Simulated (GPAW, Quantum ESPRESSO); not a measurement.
# Core-hole calculation of the C K edge in TaC (Fm-3m), part 2 of 4

Aim: the C K edge of TaC (Fm-3m) by two routes, a Lanczos recursion (XSpectra) and a sum over empty bands (GPAW), to see which features are robust.

Quantum ESPRESSO 7.5 and GPAW 26.7.0; core-hole supercells, plane-wave PAW PBE.

So far. Step 2 (The field without a hole (Quantum ESPRESSO)): The mesh shows no gap, so the system is treated as a metal and the core electron is put at the Fermi level (neutral cell). Step 3 (Spectrum without a core hole, C atom 2 (Quantum …): Main maxima below 24 eV (height): 3.6 eV (1.32), 6.4 eV (0.86), 8.4 eV (1.18), 10.0 eV (1.94), 12.2 eV (2.06) and 12.8 eV (2.07).

The database entry behind the starting cell differs from later determinations by our own check (0.1 to 0.3 % short, probably kX units), so it need not match the best structure at ambient conditions.

### Step 6. The atom with a core hole (Quantum ESPRESSO)

Level of this step: all-electron atom with a core hole and its PAW potential, PBE, scalar-relativistic (Quantum ESPRESSO).

The frozen core must hold the hole, so the absorber gets a data set of its own.

C.pbe-n-kjpaw-1sch.ld1.in

```
&input
   title='C', zed=6., rel=1, iswitch=3, dft='PBE',
   config='1s1 2s2 2p3'
/
&inputp
   file_pseudopw='C.pbe-n-kjpaw-1sch.UPF', author='',
   lpaw=.true.,
   pseudotype=3,
   lloc=-1,
   rcloc=0.9,
   which_augfun='PSQ',
   rmatch_augfun_nc=.true.,
   nlcc=.true.,
   new_core_ps=.true.,
   rcore=0.7,
   tm=.true.,
   zval=5,
   lgipaw_reconstruction=.true., use_paw_as_gipaw=.true.
/
4
2S  1  0  2.00  0.00  1.00  1.20  0.0
2S  1  0  0.00  3.00  1.00  1.20  0.0
2P  2  1  3.00  0.00  0.90  1.40  0.0
2P  2  1  0.00  0.05  0.90  1.40  0.0
```

Launch:

```sh
$ ld1.x < C.pbe-n-kjpaw-1sch.ld1.in > C.pbe-n-kjpaw-1sch.ld1.out
```

What it wrote:

```text
     [... banner and references ...]
PAW data will be used for GIPAW calculation
     --------------------------- All-electron run ----------------------------

     C
     scalar relativistic calculation

     atomic number is  6.00
     dft =PBE   lsd =0 sic =0 latt =0  beta=0.20 tr2=1.0E-14
     Exchange-correlation= PBE
                           (   1   4   3   4   0   0   0)
     mesh =1073 r(mesh) = 100.30751 a.u. xmin = -7.00 dx = 0.01250
     1 Ry =  13.60569312 eV, c = 137.03599908

     n l     nl                  e(Ry)          e(Ha)          e(eV)
     1 0     1S 1( 1.00)       -23.4640       -11.7320      -319.2436
     2 0     2S 1( 2.00)        -1.1962        -0.5981       -16.2757
     2 1     2P 1( 3.00)        -0.5604        -0.2802        -7.6246

     final scf error:  2.4E-16 reached in  35 iterations

     Etot =     -54.202028 Ry,     -27.101014 Ha,    -737.456164 eV

     Ekin =      53.964171 Ry,      26.982085 Ha,     734.219949 eV
     Encl =    -129.273525 Ry,     -64.636763 Ha,   -1758.855916 eV
     Eh   =      28.846477 Ry,      14.423239 Ha,     392.476315 eV
     Exc  =      -7.739151 Ry,      -3.869575 Ha,    -105.296512 eV

     normalization and overlap integrals

     s(1S/1S) =  1.000000  <r> =   0.2573  <r2> =    0.0891  r(max) =   0.1688
     s(1S/2S) = -0.000136
     s(2S/2S) =  1.000000  <r> =   1.4172  <r2> =    2.4371  r(max) =   1.0868
     s(2P/2P) =  1.000000  <r> =   1.4636  <r2> =    2.8156  r(max) =   0.9712

     ------------------------ End of All-electron run ------------------------

     --------------------- Generating PAW atomic setup --------------------

      Generating local potential from pseudized AE potential:
      Matching radius rcloc =   0.9000

[...]
(   1   4   3   4   0   0   0)
     mesh =1073 r(mesh) = 100.30751 a.u. xmin = -7.00 dx = 0.01250
     1 Ry =  13.60569312 eV, c = 137.03599908

     n l     nl                  e(Ry)          e(Ha)          e(eV)
[...]
final scf error:  2.4E-16 reached in  35 iterations

     Etot =     -54.202028 Ry,     -27.101014 Ha,    -737.456164 eV

     Ekin =      53.964171 Ry,      26.982085 Ha,     734.219949 eV
     Encl =    -129.273525 Ry,     -64.636763 Ha,   -1758.855916 eV
     Eh   =      28.846477 Ry,      14.423239 Ha,     392.476315 eV
     Exc  =      -7.739151 Ry,      -3.869575 Ha,    -105.296512 eV

     normalization and overlap integrals

     s(1S/1S) =  1.000000  <r> =   0.2573  <r2> =    0.0891  r(max) =   0.1688
     s(1S/2S) = -0.000136
     s(2S/2S) =  1.000000  <r> =   1.4172  <r2> =    2.4371  r(max) =   1.0868
     s(2P/2P) =  1.000000  <r> =   1.4636  <r2> =    2.8156  r(max) =   0.9712

     ------------------------ End of All-electron run ------------------------

     ---------------------- Testing the pseudopotential ----------------------

     C
     scalar relativistic calculation

     atomic number is  6.00   valence charge is  5.00
     dft = SLA  PW   PBX  PBC   lsd =0 sic =0 latt =0  beta=0.20 tr2=1.0E-14
     mesh =1073 r(mesh) = 100.30751 xmin = -7.00 dx = 0.01250

     n l     nl             e AE (Ry)        e PS (Ry)    De AE-PS (Ry)
     1 0     2S   1( 2.00)       -1.19625       -1.19626        0.00001
     2 1     2P   1( 3.00)       -0.56040       -0.56040        0.00000

     eps = 5.7E-17  iter =  4

     Etot =     -54.202028 Ry,     -27.101014 Ha,    -737.456164 eV
     Etotps =   -21.866405 Ry,     -10.933203 Ha,    -297.507603 eV

     Ekin =      19.284242 Ry,       9.642121 Ha,     262.375481 eV
     Encl =     -49.376826 Ry,     -24.688413 Ha,    -671.805945 eV
     Ehrt =      15.965327 Ry,       7.982664 Ha,     217.219341 eV
     Ecxc =      -7.739149 Ry,      -3.869574 Ha,    -105.296480 eV
     (Ecc =      -0.331590 Ry,      -0.165795 Ha,      -4.511508 eV)

     ---------------------- End of pseudopotential test ----------------------
```

Elapsed: 0.72 s, on 1 MPI rank of Arm Neoverse V1, shared host; peak memory 0.12 GiB.

Removing the core electron and adding it to the valence shell costs the free atom 290.2 eV.

### Step 7. Supercell with XCH, C atom 2 (Quantum ESPRESSO)

The holes are 5.4 Å apart. The excited electron is kept in the cell, where it fills the lowest empty states and screens the hole.

scf.in

```
&control
   calculation='scf', prefix='x', pseudo_dir='../pp', outdir='tmp', tprnfor=.true.
/
&system
   ibrav=0, nat=12, ntyp=3, nbnd=64
   ecutwfc=43, ecutrho=360
   occupations='smearing', smearing='mv', degauss=0.015
/
&electrons
   conv_thr=1.2e-07, electron_maxstep=120
   mixing_beta=0.5
/
ATOMIC_SPECIES
Ta 1.0 Ta.pbe-spn-kjpaw.UPF
C0 1.0 C.pbe-n-kjpaw-1sch.UPF
C 1.0 C.pbe-n-kjpaw.UPF
CELL_PARAMETERS angstrom
  2.22300000 4.44600000 2.22300000
  4.44600000 -2.22300000 -2.22300000
  -2.22300000 4.44600000 -2.22300000
ATOMIC_POSITIONS crystal
Ta   0.00000000 0.00000000 0.00000000
Ta   0.50000000 0.33333333 0.16666667
Ta   0.00000000 0.66666667 0.33333333
Ta   0.00000000 0.33333333 0.66666667
Ta   0.50000000 0.66666667 0.83333333
Ta   0.50000000 0.00000000 0.50000000
C0   0.75000000 0.00000000 0.75000000
C    0.25000000 0.33333333 0.91666667
C    0.75000000 0.66666667 0.08333333
C    0.75000000 0.33333333 0.41666667
C    0.25000000 0.66666667 0.58333333
C    0.25000000 0.00000000 0.25000000
K_POINTS automatic
5 6 6 0 0 0
```

Launch:

```sh
$ OMP_NUM_THREADS=1 mpirun --oversubscribe --bind-to none -np 4 pw.x -nk 4 -in scf.in > scf.out
```

What it wrote:

```text
     [... banner and references ...]
[banner, memory and clock lines left out]
using ibrav=0 with symmetry is DISCOURAGED, use correct ibrav instead

     G-vector sticks info

     bravais-lattice index     =            0
     lattice parameter (alat)  =      10.2900  a.u.
     unit-cell volume          =     889.6030 (a.u.)^3
     number of atoms/cell      =           12
     number of atomic types    =            3
     number of electrons       =       103.00
     number of Kohn-Sham states=           64
     kinetic-energy cutoff     =      43.0000  Ry
     charge density cutoff     =     360.0000  Ry
     scf convergence threshold =      1.2E-07
     mixing beta               =       0.5000
     number of iterations used =            8  plain     mixing
     Exchange-correlation= SLA  PW   PBX  PBC
                           (   1   4   3   4   0   0   0)

     celldm(1)=  10.289966  celldm(2)=   0.000000  celldm(3)=   0.000000
     celldm(4)=   0.000000  celldm(5)=   0.000000  celldm(6)=   0.000000

     crystal axes: (cart. coord. in units of alat)
               a(1) = (   0.408248   0.816497   0.408248 )
               a(2) = (   0.816497  -0.408248  -0.408248 )
               a(3) = (  -0.408248   0.816497  -0.408248 )

     reciprocal axes: (cart. coord. in units 2 pi/alat)
               b(1) = (  0.612372  0.612372  0.612372 )
               b(2) = (  0.816497 -0.000000 -0.816497 )
               b(3) = ( -0.204124  0.612372 -1.020621 )

     PseudoPot. #1 for Ta:     Pseudo is Projector augmented-wave + core cor, Zval = 13.0

     ../pp/C.pbe-n-kjpaw-1sch.UPF
     Pseudo is Projector augmented-wave + core cor, Zval =  5.0
[...]
iteration # 11     ecut=    43.00 Ry     beta= 0.50
     Davidson diagonalization with overlap
     ethr =  2.13E-10,  avg # of iterations =  3.4

     End of self-consistent calculation

          k = 0.0000 0.0000 0.0000 (  4251 PWs)   bands (ev):

   -48.7435 -48.7086 -48.6840 -48.6714 -48.6643 -48.6642 -15.6861 -15.5190
   -15.4985 -15.4522 -15.4363 -15.4356 -15.3823 -15.3181 -15.3170 -15.1679
   -15.1149 -15.1059 -15.1056 -15.0235 -15.0202 -14.9536 -14.9499 -14.9487
[...]
18.9520  19.0553  19.1034  20.5149  20.6796  20.8030  20.8031  21.4122
    21.4511  21.6292  21.6434  22.6398  22.6630  22.8266  22.8523  23.3642

     [... bands of 54 further k-points ...]

     the Fermi energy is    20.2423 ev

!    total energy              =   -4478.18998070 Ry
     total all-electron energy =   -187695.585155 Ry
     estimated scf accuracy    <       0.00000005 Ry
     smearing contrib. (-TS)   =       0.00006929 Ry
     internal energy E=F+TS    =   -4478.19005000 Ry

     The total energy is F=E-TS. E is the sum of the following terms:
     one-electron contribution =     -22.10373010 Ry
     hartree contribution      =      84.84476090 Ry
     xc contribution           =    -273.49296273 Ry
     ewald contribution        =    -694.70417531 Ry
     one-center paw contrib.   =   -3572.73394275 Ry

     convergence has been achieved in  11 iterations

     Forces acting on atoms (cartesian axes, Ry/au):

     atom    1 type  1   force =     0.00125705    0.03473410    0.00125705
     atom    2 type  1   force =     0.00196811    0.00182061   -0.03202701
     atom    3 type  1   force =    -0.00196811   -0.00182061    0.03202701
[...]
atom   11 type  3   force =    -0.00242517    0.00000000    0.00242517
     atom   12 type  3   force =     0.00000000    0.00000000    0.00000000

     Total force =     0.081106     Total SCF correction =     0.000253

     XML data file, charge density, pseudopotentials, collected wavefunctions
```

Run time: 2.4 min. Hardware: 4 MPI ranks; peak memory 0.26 GiB.

Energy with the hole: -2553728.532 eV, cores included.

### Step 8. Spectrum with XCH, C atom 2 (Quantum ESPRESSO)

The Lanczos recursion gives the spectrum without computing empty bands; each polarisation needs a run of its own on the full k mesh. xe0 is set between filled and empty states, and states below it are cut, here at the Fermi level, which holds the excited electron. The file of filecore holds the core orbital, taken from the hole-free data set.

xspectra.in

```
&input_xspectra
   calculation='xanes_dipole', edge='K'
   prefix='x', outdir='tmp', xiabs=2, xe0=20.2423
   xonly_plot=.false., x_save_file='xanes.sav'
   xniter=3000, xcheck_conv=20, xerror=0.005
   xcoordcrys=.false., xepsilon(1)=1, xepsilon(2)=0, xepsilon(3)=0
/
&plot
   xnepoint=413, xemin=-10, xemax=45, terminator=.true., cut_occ_states=.true.
   xgamma=0.4
/
&pseudos
   filecore='../C.wfc'
/
&cut_occ
   cut_desmooth=0.1, cut_stepl=0.05, cut_stepu=0.05, cut_ierror=1e-5
/
6 7 7 0 0 0
```

xspectra_1.in, as its differences from xspectra.in of step 8:

```diff
@@ -5,3 +5,3 @@
    xniter=3000, xcheck_conv=20, xerror=0.005
-   xcoordcrys=.false., xepsilon(1)=1, xepsilon(2)=0, xepsilon(3)=0
+   xcoordcrys=.false., xepsilon(1)=0, xepsilon(2)=1, xepsilon(3)=0
 /
```

Launch:

```sh
$ OMP_NUM_THREADS=1 mpirun --oversubscribe --bind-to none -np 4 xspectra.x -nk 4 -in xspectra.in > xspectra.out
```

What it wrote:

```text
     [... banner and references ...]
Reading input_file

     calculation: xanes_dipole

     xepsilon  [cartesian coordinates]:   1.000000   0.000000   0.000000

     xonly_plot: FALSE
        => complete calculation: Lanczos + spectrum plot

     filecore (core-wavefunction file): ../C.wfc

     main plot parameters:
        cut_occ_states: TRUE
        gamma_mode:  constant
        -> using xgamma [eV]:  0.40
        xemin [eV]: -10.00
        xemax [eV]:  45.00
        xnepoint:  413
        xe0 [eV]:  20.242300 (energy zero read in input file)

     WARNING: variable ef_r is obsolete

                      Reading SCF save directory: x.save

     tmp/x.save/

     Exchange-correlation= PBE
                           (   1   4   3   4   0   0   0)

     G-vector sticks info

                           Getting the Fermi energy

     From SCF save directory:
        ehomo [eV]:   20.5857 (highest occupied level)
        elumo [eV]:   20.6076 (lowest occupied level)
        ef    [eV]:   20.5857

     -> ef (in eV) will be written in x_save_file

                           Energy zero of the spectrum

     -> ef will NOT be used as energy zero of the spectrum
       (because xe0 read in input file)

     G-vector sticks info

     bravais-lattice index     =            0
     lattice parameter (alat)  =      10.2900  a.u.
     unit-cell volume          =     889.6030 (a.u.)^3
     number of atoms/cell      =           12
     number of atomic types    =            3
     number of electrons       =       103.00
     number of Kohn-Sham states=           64
     kinetic-energy cutoff     =      43.0000  Ry
     charge density cutoff     =     360.0000  Ry
     Exchange-correlation= PBE
                           (   1   4   3   4   0   0   0)

     celldm(1)=  10.289966  celldm(2)=   0.000000  celldm(3)=   0.000000
     celldm(4)=   0.000000  celldm(5)=   0.000000  celldm(6)=   0.000000

     crystal axes: (cart. coord. in units of alat)
               a(1) = (   0.408248   0.816497   0.408248 )
               a(2) = (   0.816497  -0.408248  -0.408248 )
               a(3) = (  -0.408248   0.816497  -0.408248 )

     reciprocal axes: (cart. coord. in units 2 pi/alat)
               b(1) = (  0.612372  0.612372  0.612372 )
               b(2) = (  0.816497 -0.000000 -0.816497 )
               b(3) = ( -0.204124  0.612372 -1.020621 )

     PseudoPot. #1 for Ta:     Pseudo is Projector augmented-wave + core cor, Zval = 13.0

     ../pp/C.pbe-n-kjpaw-1sch.UPF
     Pseudo is Projector augmented-wave + core cor, Zval =  5.0
     Shape of augmentation charge: PSQ
     Using radial grid of 1073 points,  4 beta functions with:
                l(1) =   0
                l(2) =   0
                l(3) =   1
                l(4) =   1
     Q(r) pseudized with 0 coefficients

     ../pp/C.pbe-n-kjpaw.UPF
     Pseudo is Projector augmented-wave + core cor, Zval =  4.0
     Shape of augmentation charge: PSQ
     Using radial grid of 1073 points,  4 beta functions with:
                l(1) =   0
                l(2) =   0
                l(3) =   1
                l(4) =   1
     Q(r) pseudized with 0 coefficients

     atomic species   valence    mass     pseudopotential
     Ta               13.00     1.00000     Ta( 1.00)
     C0                5.00     1.00000     C ( 1.00)
     C                 4.00     1.00000     C ( 1.00)

      4 Sym. Ops., with inversion, found

   Cartesian axes

     site n.     atom                  positions (alat units)
         1        Ta     tau(   1) = (   0.0000000   0.0000000   0.0000000  )
         2        Ta     tau(   2) = (   0.4082483   0.4082483   0.0000000  )
         3        Ta     tau(   3) = (   0.4082483  -0.0000000  -0.4082483  )
         4        Ta     tau(   4) = (  -0.0000000   0.4082483  -0.4082483  )
         5        Ta     tau(   5) = (   0.4082483   0.8164966  -0.4082483  )
         6        Ta     tau(   6) = (   0.0000000   0.8164966   0.0000000  )
         7        C0     tau(   7) = (  -0.0000000   1.2247449  -0.0000000  )
[...]
12        C      tau(  12) = (   0.0000000   0.4082483   0.0000000  )

     number of k points=   294  Marzari-Vanderbilt smearing, width (Ry)=  0.0150

     Number of k-points >= 100: set verbosity='high' to print them.

     Dense  grid:   102427 G-vectors     FFT dimensions: (  64,  64,  64)

     Smooth grid:    33849 G-vectors     FFT dimensions: (  48,  45,  48)

     The potential is recalculated from file :
     tmp/x.save/charge-density

     Starting wfcs are   84 atomic wfcs
     Checking if some PAW data can be deallocated...

               Reading core wavefunction file for the absorbing atom

     ../C.wfc successfully read

                              Attributing the PAW radii
                     for the absorbing atom [units: Bohr radius]

        PAW proj 1: r_paw(l= 0)= 1.80  (1.5*r_cut)
        PAW proj 2: r_paw(l= 0)= 1.80  (1.5*r_cut)
        PAW proj 3: r_paw(l= 1)= 2.10  (1.5*r_cut)
        PAW proj 4: r_paw(l= 1)= 2.10  (1.5*r_cut)

        NB: The calculation will not necessary use all these r_paw values.
            - For a edge in the electric-dipole approximation,
              only the r_paw(l=1) values are used.
            - For a K edge in the electric-quadrupole approximation,
              only the r_paw(l=2) values are used.

            - For a L2 or L3 edge in the electric-quadrupole approximation,

              all projectors (s, p and d) are used.

     init_gipaw_1: projectors nearly linearly dependent:
     ntyp =  1, l/n1/n2 =  1 2 1  0.99601458
     init_gipaw_1: projectors nearly linearly dependent:
     ntyp =  1, l/n1/n2 =  2 2 1  0.99577867
     init_gipaw_1: projectors nearly linearly dependent:
     ntyp =  3, l/n1/n2 =  1 2 1  0.99428698

                          Starting XANES calculation
                     in the electric dipole approximation

     Method of calculation based on the Lanczos recursion algorithm
        - STEP 1: Construction of a kpoint-dependent Lanczos basis,
          in which the Hamiltonian is tridiagonal (each 'iter'
          corresponds to the calculation of one more Lanczos vector)
        - STEP 2: Calculation of the cross-section as a continued fraction
          averaged over the k-points.

     ... Begin STEP 1 ...

        Radial transition matrix element(s) used in the calculation of the
        initial vector of the Lanczos basis (|tilde{phi}_abs> normalized)
        | For PAW proj. (l=1) #1: radial matrix element =   0.218918377
        | For PAW proj. (l=1) #2: radial matrix element =   0.251777662

NB: the    74 k-point are not all listed below because npool=  4
        |-------------------------------------------------------------
        ! k-point #     1:  ( 0.0000,  0.0000,  0.0000),  0.0068,   1
        |-------------------------------------------------------------
 okvan= T
        |   Norm of the initial Lanczos vector: 0.17029698E+00
        |   Estimated error at iter     20:   1.00705326
        |   Estimated error at iter     40:   0.61056658
        |   Estimated error at iter     60:   0.41884816
        |   Estimated error at iter     80:   0.26682554
        |   Estimated error at iter    100:   0.23107602
[...]
!   => CONVERGED at iter    340 with error=  0.00205367
        |-------------------------------------------------------------
        ! k-point #     2:  (-0.0292,  0.0875, -0.1458),  0.0068,   1
        |-------------------------------------------------------------
 okvan= T
        |   Norm of the initial Lanczos vector: 0.17029744E+00
[...]
!   => CONVERGED at iter    460 with error=  0.00192842
        |-------------------------------------------------------------
     [... 71 further k-points ...]
        ! k-point #    74:  ( 0.3645,  0.3645, -0.6853),  0.0068,   1
        |-------------------------------------------------------------
 okvan= T
        |   Norm of the initial Lanczos vector: 0.17029655E+00
[...]
|   Estimated error at iter    360:   0.01870688
        |   Estimated error at iter    380:   0.01443954
        |   Estimated error at iter    400:   0.00857707
        !   => CONVERGED at iter    420 with error=  0.00466556

     Results of STEP 1 successfully written in x_save_file
     x_save_file name:
     ->  xanes.sav
     x_save_file version:  2

     ... End STEP 1 ...

     ... Begin STEP 2 ...

     The spectrum is calculated using the following parameters:
        xe0 [eV]:   20.2423
        the occupied states are elimintate from the spectrum
        xemin [eV]: -10.00
        xemax [eV]:  45.00
        xnepoint:  413
        constant broadening parameter [eV]:    0.400
        Core level energy [eV]:  -284.2
         (from electron binding energy of neutral atoms in X-ray data booklet)

     Cross-section successfully written in xanes.dat

     ... End STEP 2 ...

                                END JOB XSpectra
```

Run time: 6 min. Hardware: 4 MPI ranks; peak memory 0.16 GiB.

The C K spectrum, C atom 2, excited-electron core hole (neutral cell) (energy from the energy zero of the input (xe0, at the border of filled and empty states); intensity scaled to a mean of 1 over the first 20 eV; the points at xe0, where the cut of filled states can leave a spike, are interpolated):

```csv
E (eV),intensity
-2.0,0.07
-0.5,0.24
1.0,1.07
2.5,1.52
4.0,1.04
5.5,0.92
7.0,1.29
8.5,1.78
10.0,1.46
11.5,1.63
13.0,0.97
14.5,0.49
16.0,0.54
17.5,0.30
19.0,0.19
20.5,0.43
22.0,0.27
23.5,0.35
25.0,0.66
26.5,0.61
28.0,1.12
29.5,1.30
31.0,0.70
```

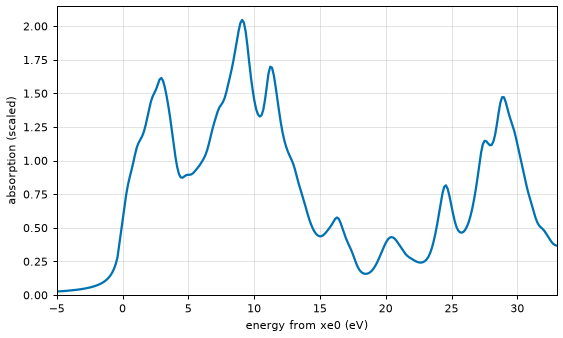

The C K edge, C atom 2, excited-electron core hole (neutral cell): main maxima at 2.9, 9.1 and 11.2 eV.

Main maxima below 24 eV (height): 2.9 eV (1.61), 9.1 eV (2.05), 11.2 eV (1.70), 16.3 eV (0.58) and 20.4 eV (0.43). 

The total-energy difference is 289.31 eV. One term is added: -6.71 eV, since the hole is spin-paired here and a spin-polarised one costs that much less in the free atom (computed apart). The photon energy is then 282.60 eV. The functional leaves an error of a few eV in such absolute values.

[end of part 2 of 4]

[Banner, clock and machine lines of the logs are left out without a mark of their own.]

[Logs are printed without paths, hosts, clocks, repeated set-up lines and the standing remarks that a program may print on its own settings, such as how far it seeks lower states.]

[Hosts, paths, dates, database ids (printed as entryN), source tags and the programs' standing remarks are cut or masked in the printed files.]

[Lists of maxima count a maximum above −3 eV only where it reaches 4 % of the highest in the window and stands out from its surroundings by 2 % of it (1.5 % where it reaches 55 %); shoulders and weaker maxima are passed over, and of the rest the first, up to two pre-edge ones and the few strongest are named.]
